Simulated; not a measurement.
# CH₆O₄Zr: a spread of methods and bases

Aim: run CH₆O₄Zr under a spread of inputs, and see what each costs and gives.

The runs use an electronic-structure code, Gaussian basis; the settings change from run to run.

### Step 1. The geometry

An earlier PBE0-D4 in a triple-zeta def2 set relaxation fixed the geometry. Zr takes a core potential in def2 sets; no spin-orbit term is included.

SMILES `C[O][Zr]([OH])([OH])[OH]`, 12 atoms, charge 0, spin multiplicity 1.

Atoms are counted from 1 here; the program's logs count them from 0.

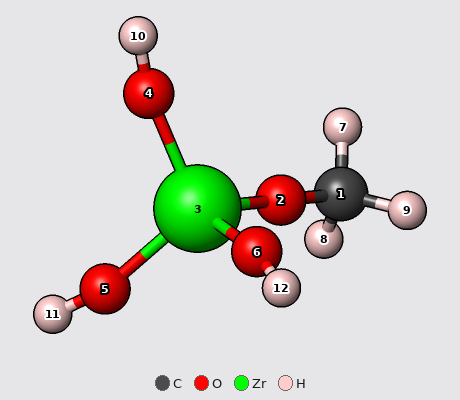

The geometry (carbon dark grey, oxygen red, zirconium green, hydrogen pink); atoms are numbered from 1 in the order of the file.

### Step 2. B2PLYP/cc-pVTZ-DK

This run has atoms shaken by 0.08 Å.

File in.yaml:

```yaml
crystal:
  periodic: [false, false, false]
  atoms:
    - {symbol: C, position_ang: [0.007827, -1.772396, 1.643689]}
    - {symbol: O, position_ang: [-0.105392, -0.664417, 0.654134]}
    - {symbol: Zr, position_ang: [-0.147465, 0.634077, -0.700044]}
    - {symbol: O, position_ang: [1.746447, 0.674234, -1.539402]}
    - {symbol: O, position_ang: [-1.259078, 0.332230, -1.928282]}
    - {symbol: O, position_ang: [-0.445342, 2.319393, 0.108213]}
    - {symbol: H, position_ang: [0.884308, -2.009940, 1.552196]}
    - {symbol: H, position_ang: [-0.893458, -2.271062, 1.407311]}
    - {symbol: H, position_ang: [-0.030039, -1.119924, 2.655848]}
    - {symbol: H, position_ang: [2.554945, 0.969678, -1.698000]}
    - {symbol: H, position_ang: [-1.777140, -0.060787, -2.663870]}
    - {symbol: H, position_ang: [-0.880877, 3.186991, 0.474269]}
basis:
  gaussian: {orbitals: cc-pVTZ-DK}
hamiltonian: {xc: {name: B2PLYP}}
output: {forces: true}
```

Started as:

```sh
dft run in.yaml --threads 4 --pin off --events-out ev --progress --plain --max-ram 11315MiB
```

Output:

```text
Functional definition: B2PLYP
  name "B2PLYP"
  cite "Grimme, J. Chem. Phys. 124, 034108 (2006) doi:10.1063/1.2148954"
  cite "Becke, Phys. Rev. A 38, 3098 (1988) doi:10.1103/PhysRevA.38.3098"
  cite "Lee, Yang & Parr, Phys. Rev. B 37, 785 (1988) doi:10.1103/PhysRevB.37.785"
  parameter a = 0.53
  parameter c = 0.27
  exchange = (1 - a)*b88_x + a*exact_x
  correlation = (1 - c)*lyp_c + c*(mp2_os + mp2_ss)
1939 factors; integrals over basis functions are off by at most 1.1e-3 eV
mean field evaluation 1: about -107205.4104 eV, gradient 9.9e1 eV
mean field evaluation 2: about -107205.4542 eV, gradient 9.9e1 eV
mean field evaluation 4: about -107220.9115 eV, gradient 1.2e1 eV
mean field evaluation 8: about -107221.1538 eV, gradient 2.1e-1 eV
mean field evaluation 16: about -107221.1624 eV, gradient 3.7e-4 eV
mean field -107221.16236762 eV, -3940.3050398960 hartree, gradient 3.7e-6 eV, S^2 0.000000; 0 other end points of the search recorded, 0 dependent functions left out
19 core orbitals not correlated: weight in the atoms' cores, before any rotation towards them, 1.000 or more for the frozen orbitals, at most 0.000 for the correlated occupied ones
reference -107221.16259227 eV, -3940.3050481517 hartree; 23, 23 occupied and 269, 269 virtual orbitals, 1939 factors
second order -49.79764632 eV of doubles, -0.00000000 eV of singles
the calculation of the forces begins
Total energy: -107234.60795678 eV, -3940.7991561837 hartree
Relativity: scalar
Atom 0 at     0.007827    -1.772396     1.643689 Å, force    -8.777825     8.570715     1.941567 eV/Å
Atom 1 at    -0.105392    -0.664417     0.654134 Å, force    -0.022878    -1.886335     1.358246 eV/Å
Atom 2 at    -0.147465     0.634077    -0.700044 Å, force    10.386951     2.319570     6.226263 eV/Å
Atom 3 at     1.746447     0.674234    -1.539402 Å, force    -6.742471    -2.099002     1.456682 eV/Å
Atom 4 at    -1.259078     0.332230    -1.928282 Å, force    -8.390478    -2.967424    -9.378480 eV/Å
Atom 5 at    -0.445342     2.319393     0.108213 Å, force    -2.015485     4.504559     1.958505 eV/Å
Atom 6 at     0.884308    -2.009940     1.552196 Å, force     8.960784    -4.218260    -1.023755 eV/Å
Atom 7 at    -0.893458    -2.271062     1.407311 Å, force    -0.104549    -1.706712     0.593116 eV/Å
Atom 8 at    -0.030039    -1.119924     2.655848 Å, force    -0.344620    -2.152202    -1.757367 eV/Å
Atom 9 at     2.554945     0.969678    -1.698000 Å, force     5.125499     1.953465    -0.960410 eV/Å
Atom 10 at    -1.777140    -0.060787    -2.663870 Å, force     0.469987     0.600523     0.842393 eV/Å
Atom 11 at    -0.880877     3.186991     0.474269 Å, force     1.455085    -2.918900    -1.256760 eV/Å
Dipole moment:    -0.519240    -0.181916    -0.002778 e Å
```

Wall time 37 s (4 threads of Arm Neoverse V2, shared host); peak memory 1.3 GiB.

Largest force 12.929 eV/Å, dipole 2.64 D.

### Step 3. B97M-V/def2-TZVPD

Options: finite nuclei, a point charge of 2.00 e beside it, relativity set to scalar, the search for lower states set to off.

File in.yaml:

```yaml
crystal:
  periodic: [false, false, false]
  atoms:
    - {symbol: C, position_ang: [0.000499, -1.656878, 1.643233]}
    - {symbol: O, position_ang: [0.000347, -0.673668, 0.667702]}
    - {symbol: Zr, position_ang: [0.000028, 0.689445, -0.683705]}
    - {symbol: O, position_ang: [1.736718, 0.736630, -1.529875]}
    - {symbol: O, position_ang: [-1.360125, 0.276841, -1.992895]}
    - {symbol: O, position_ang: [-0.376830, 2.394817, 0.143436]}
    - {symbol: H, position_ang: [0.950599, -2.203402, 1.643780]}
    - {symbol: H, position_ang: [-0.807546, -2.376710, 1.469240]}
    - {symbol: H, position_ang: [-0.141457, -1.217616, 2.637356]}
    - {symbol: H, position_ang: [2.641464, 0.926371, -1.753914]}
    - {symbol: H, position_ang: [-1.835190, -0.059110, -2.745355]}
    - {symbol: H, position_ang: [-0.808505, 3.163289, 0.501006]}
basis:
  gaussian: {orbitals: def2-TZVPD, nuclear_model: gaussian, point_charges: [{charge: 2.00, position_ang: [6.825, -0.504, -0.279]}]}
hamiltonian: {xc: {name: B97M-V}, pseudopotentials: {relativity: scalar}}
scf: {lower_state_search: off}
```

The command is unchanged.

Output:

```text
Functional definition: B97M-V
  name "B97M-V"
  cite "Mardirossian & Head-Gordon, J. Chem. Phys. 142, 074111 (2015) doi:10.1063/1.4907719"
  cite "Becke, J. Chem. Phys. 107, 8554 (1997) doi:10.1063/1.475007"
  cite "Vydrov & Van Voorhis, J. Chem. Phys. 133, 244103 (2010) doi:10.1063/1.3521275"
  # Of w^i u^j: cxij and so on, Table III.
  parameter cx00 = 1.000
  parameter cx01 = 1.308
  parameter cx02 = 1.901
  parameter cx10 = 0.416
  parameter cx11 = 3.070
  parameter css00 = 1.000
  parameter css02 = -1.855
  parameter css10 = -5.668
  parameter css32 = -20.497
  parameter css42 = -20.364
  parameter cos00 = 1.000
  parameter cos01 = 1.573
  parameter cos03 = -6.298
  parameter cos10 = 2.535
  parameter cos32 = -6.427
  parameter b = 6.0
  parameter c = 0.01
  gx(w, u) = cx00 + cx01*u + cx02*u^2 + (cx10 + cx11*u)*w
  gss(w, u) = css00 + css02*u^2 + css10*w + (css32*w^3 + css42*w^4)*u^2
  gos(w, u) = cos00 + cos01*u + cos03*u^3 + cos10*w + cos32*w^3*u^2
  exchange = spin_sum(e_x_unif_s*gx(b97_w, b97_u_x))
  correlation = spin_sum(e_c_pw_mod_same_spin*gss(b97_w, b97_u_same))
      + integral(e_c_pw_mod_opposite_spin*gos(b97_w_opposite, b97_u_opposite)) + vv10(b, c)
these checks for a lower state are left out or cut short: stability, starts, cluster_reference, orbital_swaps, neighbouring_geometries, increment
1537 factors; their error is unknown
mean field evaluation 1: about -10592.0206 eV, gradient 1.2e2 eV
mean field evaluation 2: about -10395.9956 eV, gradient 3.1e2 eV
mean field evaluation 4: about -10615.8125 eV, gradient 3.6e1 eV
mean field evaluation 8: about -10618.0885 eV, gradient 4.2e-1 eV
mean field evaluation 16: about -10618.0734 eV, gradient 2.4e-3 eV
mean field -10618.07343629 eV, -390.2070015951 hartree, gradient 3.0e-6 eV, S^2 0.000000; 0 other end points of the search recorded, 0 dependent functions left out
reference -10618.07354240 eV, -390.2070054945 hartree; 28, 28 occupied and 263, 263 virtual orbitals, 1537 factors
Total energy: -10618.07354240 eV, -390.2070054945 hartree
Relativity: scalar
Checks for a lower state left out: stability, starts, cluster_reference, orbital_swaps, neighbouring_geometries, increment
```

Wall time 7.5 s (4 threads of Arm Neoverse V2, shared host); peak memory 0.49 GiB.

### Step 4. BLYP/def2-TZVPP

This run has unrestricted orbitals, D3(BJ) with three-body dispersion.

in.yaml: that of step 3 with these lines changed.

```diff
@@ -16,4 +16,4 @@
 basis:
-  gaussian: {orbitals: def2-TZVPD, nuclear_model: gaussian, point_charges: [{charge: 2.00, position_ang: [6.825, -0.504, -0.279]}]}
-hamiltonian: {xc: {name: B97M-V}, pseudopotentials: {relativity: scalar}}
-scf: {lower_state_search: off}
+  gaussian: {orbitals: def2-TZVPP}
+magnetization: {spin_polarized: true, initial_magnetization: 0}
+hamiltonian: {xc: {name: BLYP}, dispersion: d3bjatm}
```

Launched as before.

Output:

```text
Functional definition: BLYP
  name "BLYP"
  cite "Becke, Phys. Rev. A 38, 3098 (1988) doi:10.1103/PhysRevA.38.3098"
  cite "Lee, Yang & Parr, Phys. Rev. B 37, 785 (1988) doi:10.1103/PhysRevB.37.785"
  parameter beta = 0.0042
  parameter a = 0.04918
  parameter b = 0.132
  parameter c = 0.2533
  parameter d = 0.349
  exchange = b88_x(beta = beta)
  correlation = lyp_c(a = a, b = b, c = c, d = d)
1450 factors; their error is unknown
mean field evaluation 1: about -10579.5579 eV, gradient 9.9e1 eV
mean field evaluation 2: about -10246.1468 eV, gradient 2.6e2 eV
mean field evaluation 4: about -10608.0592 eV, gradient 3.4e1 eV
mean field evaluation 8: about -10612.2599 eV, gradient 2.7e-1 eV
mean field evaluation 16: about -10612.2460 eV, gradient 4.7e-3 eV
mean field -10612.24600034 eV, -389.9928472736 hartree, gradient 6.4e-6 eV, S^2 0.000000; 0 other end points of the search recorded, 0 dependent functions left out
reference -10612.24650193 eV, -389.9928657068 hartree; 28, 28 occupied and 267, 267 virtual orbitals, 1450 factors
Total energy: -10612.69774643 eV, -390.0094486363 hartree
```

It took 5.5 s on 4 threads of Arm Neoverse V2, shared host; peak memory 0.48 GiB.

⟨S²⟩ 0.000.

### Step 5. revPBE/ANO-RCC-VTZP

This run has charge -1, multiplicity 2, a point charge of 0.50 e beside it.

in.yaml: that of step 4 with these lines changed.

```diff
@@ -16,4 +16,6 @@
 basis:
-  gaussian: {orbitals: def2-TZVPP}
-magnetization: {spin_polarized: true, initial_magnetization: 0}
-hamiltonian: {xc: {name: BLYP}, dispersion: d3bjatm}
+  gaussian: {orbitals: ANO-RCC-VTZP, point_charges: [{charge: 0.50, position_ang: [6.053, 0.450, 0.484]}]}
+total_charge: -1
+magnetization: {spin_polarized: true, initial_magnetization: 1}
+hamiltonian: {xc: {name: revPBE}}
+output: {forces: true}
```

Same command.

Output:

```text
Functional definition: revPBE
  name "revPBE"
  cite "Zhang & Yang, Phys. Rev. Lett. 80, 890 (1998) doi:10.1103/PhysRevLett.80.890"
  cite "Perdew, Burke & Ernzerhof, Phys. Rev. Lett. 77, 3865 (1996) doi:10.1103/PhysRevLett.77.3865"
  parameter kappa = 1.245
  parameter beta = 0.06672455060314922
  exchange = pbe_x(kappa = kappa, mu = beta*pi^2/3)
  correlation = pbe_c(beta = beta)
1990 factors; their error is unknown
mean field evaluation 1: about -107233.8430 eV, gradient 6.8e1 eV
mean field evaluation 2: about -107046.0291 eV, gradient 2.1e2 eV
mean field evaluation 4: about -107246.9664 eV, gradient 2.8e1 eV
mean field evaluation 8: about -107250.0458 eV, gradient 6.1e-1 eV
mean field evaluation 16: about -107250.0103 eV, gradient 2.4e-3 eV
mean field evaluation 32: about -107248.0142 eV, gradient 2.5e0 eV
mean field -107250.01032127 eV, -3941.3651826385 hartree, gradient 2.2e-5 eV, S^2 0.750046; 4 other end points of the search recorded, 0 dependent functions left out
the calculation of the forces begins
reference -107250.01041560 eV, -3941.3651861053 hartree; 43, 42 occupied and 259, 260 virtual orbitals, 1990 factors
Total energy: -107250.01041560 eV, -3941.3651861053 hartree
Relativity: scalar
Atom 0 at     0.000499    -1.656878     1.643233 Å, force     0.036951    -0.090085     0.065677 eV/Å
Atom 1 at     0.000347    -0.673668     0.667702 Å, force    -0.092511    -0.132215     0.150851 eV/Å
Atom 2 at     0.000028     0.689445    -0.683705 Å, force     0.945038     0.071423    -0.445535 eV/Å
Atom 3 at     1.736718     0.736630    -1.529875 Å, force    -1.030197    -0.223586     0.162375 eV/Å
Atom 4 at    -1.360125     0.276841    -1.992895 Å, force    -0.428195     0.022286    -0.042262 eV/Å
Atom 5 at    -0.376830     2.394817     0.143436 Å, force     0.007361     0.233323     0.175431 eV/Å
Atom 6 at     0.950599    -2.203402     1.643780 Å, force     0.282168    -0.167124     0.028552 eV/Å
Atom 7 at    -0.807546    -2.376710     1.469240 Å, force    -0.232163    -0.248400    -0.018062 eV/Å
Atom 8 at    -0.141457    -1.217616     2.637356 Å, force    -0.037642     0.099689     0.329850 eV/Å
Atom 9 at     2.641464     0.926371    -1.753914 Å, force     1.276971     0.153485     0.044995 eV/Å
Atom 10 at    -1.835190    -0.059110    -2.745355 Å, force    -0.180928    -0.181139    -0.426827 eV/Å
Atom 11 at    -0.808505     3.163289     0.501006 Å, force    -0.220055     0.428211     0.178347 eV/Å
Dipole moment:    -2.722381    -0.291416     0.787963 e Å
```

It took 30 s on 4 threads of Arm Neoverse V2, shared host; peak memory 1.2 GiB.

Largest force 1.287 eV/Å, ⟨S²⟩ 0.750.

### Step 6. wB97X/def2-SVP

Options: charge -1, multiplicity 2.

in.yaml: that of step 5 with these lines changed.

```diff
@@ -16,6 +16,6 @@
 basis:
-  gaussian: {orbitals: ANO-RCC-VTZP, point_charges: [{charge: 0.50, position_ang: [6.053, 0.450, 0.484]}]}
+  gaussian: {orbitals: def2-SVP}
 total_charge: -1
 magnetization: {spin_polarized: true, initial_magnetization: 1}
-hamiltonian: {xc: {name: revPBE}}
+hamiltonian: {xc: {name: wB97X}}
 output: {forces: true}
```

The command is unchanged.

Output:

```text
Functional definition: wB97X
  name "wB97X"
  cite "Chai & Head-Gordon, J. Chem. Phys. 128, 084106 (2008) doi:10.1063/1.2834918"
  cite "Becke, J. Chem. Phys. 107, 8554 (1997) doi:10.1063/1.475007"
  parameter omega = 0.3/bohr
  parameter cx = 0.157706
  parameter cx1 = 0.726479
  parameter cx2 = 1.04760
  parameter cx3 = -5.70635
  parameter cx4 = 13.2794
  parameter css1 = -4.33879
  parameter css2 = 18.2308
  parameter css3 = -31.7430
  parameter css4 = 17.2901
  parameter cos1 = 2.37031
  parameter cos2 = -11.3995
  parameter cos3 = 6.58405
  parameter cos4 = -3.78132
  # The coefficients of nought are those of the uniform gas.
  exchange = spin_sum(e_x_unif_sr(omega)*poly(b97_u_x, 1 - cx, cx1, cx2, cx3, cx4)) + cx*exact_x_sr(omega)
      + exact_x_lr(omega)
  correlation = spin_sum(e_c_pw_same_spin*poly(b97_u_same, 1, css1, css2, css3, css4))
      + integral(e_c_pw_opposite_spin*poly(b97_u_opposite, 1, cos1, cos2, cos3, cos4))
1305 factors; integrals over basis functions are off by at most 1.1e-3 eV
326 factors; integrals over basis functions are off by at most 9.1e-6 eV
mean field evaluation 1: about -10589.9070 eV, gradient 4.7e1 eV
mean field evaluation 2: about -10586.1014 eV, gradient 6.0e1 eV
mean field evaluation 4: about -10598.4832 eV, gradient 1.3e0 eV
mean field evaluation 8: about -10598.6846 eV, gradient 1.1e-1 eV
mean field evaluation 16: about -10598.6855 eV, gradient 8.7e-3 eV
mean field evaluation 32: about -10598.6855 eV, gradient 2.6e-5 eV
mean field -10598.68553479 eV, -389.4945093565 hartree, gradient 4.4e-6 eV, S^2 0.750476; 6 other end points of the search recorded, 0 dependent functions left out
the calculation of the forces begins
reference -10598.68551536 eV, -389.4945086424 hartree; 29, 28 occupied and 102, 103 virtual orbitals, 1305 factors
Total energy: -10598.68551536 eV, -389.4945086424 hartree
Atom 0 at     0.000499    -1.656878     1.643233 Å, force    -0.000452     0.652734    -0.647177 eV/Å
Atom 1 at     0.000347    -0.673668     0.667702 Å, force     0.001618    -0.804592     0.798291 eV/Å
Atom 2 at     0.000028     0.689445    -0.683705 Å, force    -0.005330     0.647024    -0.643879 eV/Å
Atom 3 at     1.736718     0.736630    -1.529875 Å, force     0.108803    -0.180173     0.020825 eV/Å
Atom 4 at    -1.360125     0.276841    -1.992895 Å, force    -0.148780    -0.126412     0.075816 eV/Å
Atom 5 at    -0.376830     2.394817     0.143436 Å, force     0.045880     0.002333     0.206653 eV/Å
Atom 6 at     0.950599    -2.203402     1.643780 Å, force     0.305915    -0.233984     0.057220 eV/Å
Atom 7 at    -0.807546    -2.376710     1.469240 Å, force    -0.260433    -0.289565     0.001811 eV/Å
Atom 8 at    -0.141457    -1.217616     2.637356 Å, force    -0.045451     0.083193     0.377646 eV/Å
Atom 9 at     2.641464     0.926371    -1.753914 Å, force     0.141798     0.096380    -0.068661 eV/Å
Atom 10 at    -1.835190    -0.059110    -2.745355 Å, force    -0.055036    -0.010664    -0.176670 eV/Å
Atom 11 at    -0.808505     3.163289     0.501006 Å, force    -0.088532     0.163726    -0.001876 eV/Å
Dipole moment:     0.002679    -0.514963     0.511526 e Å
```

It took 33 s on 4 threads of Arm Neoverse V2, shared host; peak memory 0.79 GiB.

Largest force 1.133 eV/Å, ⟨S²⟩ 0.750.

### Step 7. B3LYP5/STO-3G

Set apart from the defaults: finite nuclei.

in.yaml: that of step 6 with these lines changed.

```diff
@@ -16,6 +16,4 @@
 basis:
-  gaussian: {orbitals: def2-SVP}
-total_charge: -1
-magnetization: {spin_polarized: true, initial_magnetization: 1}
-hamiltonian: {xc: {name: wB97X}}
+  gaussian: {orbitals: STO-3G, nuclear_model: gaussian}
+hamiltonian: {xc: {name: B3LYP5}}
 output: {forces: true}
```

Launched as before.

Output:

```text
Functional definition: B3LYP5
  name "B3LYP5"
  cite "Stephens, Devlin, Chabalowski & Frisch, J. Phys. Chem. 98, 11623 (1994) doi:10.1021/j100096a001"
  cite "Becke, Phys. Rev. A 38, 3098 (1988) doi:10.1103/PhysRevA.38.3098"
  cite "Lee, Yang & Parr, Phys. Rev. B 37, 785 (1988) doi:10.1103/PhysRevB.37.785"
  cite "Vosko, Wilk & Nusair, Can. J. Phys. 58, 1200 (1980) doi:10.1139/p80-159"
  parameter a0 = 0.2
  parameter ax = 0.72
  parameter ac = 0.81
  exchange = (1 - a0 - ax)*slater_x + ax*b88_x + a0*exact_x
  correlation = (1 - ac)*vwn5_c + ac*lyp_c
773 factors; integrals over basis functions are off by at most 7.3e-5 eV
mean field evaluation 1: about -104564.5980 eV, gradient 2.6e1 eV
mean field evaluation 2: about -104563.3894 eV, gradient 3.5e1 eV
mean field evaluation 4: about -104566.6676 eV, gradient 1.2e0 eV
mean field evaluation 8: about -104566.5905 eV, gradient 1.0e-1 eV
mean field -104566.59055819 eV, -3842.7513252326 hartree, gradient 5.0e-5 eV, S^2 0.000000; 0 other end points of the search recorded, 0 dependent functions left out
the calculation of the forces begins
reference -104566.59081282 eV, -3842.7513345902 hartree; 42, 42 occupied and 16, 16 virtual orbitals, 773 factors
Total energy: -104566.59081282 eV, -3842.7513345902 hartree
Atom 0 at     0.000499    -1.656878     1.643233 Å, force     0.000009    -0.523718     0.520335 eV/Å
Atom 1 at     0.000347    -0.673668     0.667702 Å, force    -0.000028     2.137056    -2.119677 eV/Å
Atom 2 at     0.000028     0.689445    -0.683705 Å, force    -0.000581     0.507652    -0.505676 eV/Å
Atom 3 at     1.736718     0.736630    -1.529875 Å, force    -4.674401    -0.739034     1.483131 eV/Å
Atom 4 at    -1.360125     0.276841    -1.992895 Å, force     2.801924     1.552492     3.787706 eV/Å
Atom 5 at    -0.376830     2.394817     0.143436 Å, force     1.881057    -4.151982    -1.952046 eV/Å
Atom 6 at     0.950599    -2.203402     1.643780 Å, force     0.612994    -0.518038     0.164216 eV/Å
Atom 7 at    -0.807546    -2.376710     1.469240 Å, force    -0.521461    -0.630052     0.052278 eV/Å
Atom 8 at    -0.141457    -1.217616     2.637356 Å, force    -0.091597     0.117484     0.805649 eV/Å
Atom 9 at     2.641464     0.926371    -1.753914 Å, force     3.247686     0.697350    -0.797170 eV/Å
Atom 10 at    -1.835190    -0.059110    -2.745355 Å, force    -1.691388    -1.207312    -2.712079 eV/Å
Atom 11 at    -0.808505     3.163289     0.501006 Å, force    -1.564214     2.758102     1.273335 eV/Å
Dipole moment:    -0.000602     0.047701    -0.047920 e Å
```

Run time: 1.2 s. Hardware: 4 threads of Arm Neoverse V2, shared host.

Largest force 4.961 eV/Å, dipole 0.32 D.

(Part 1 of 2 ends here.)
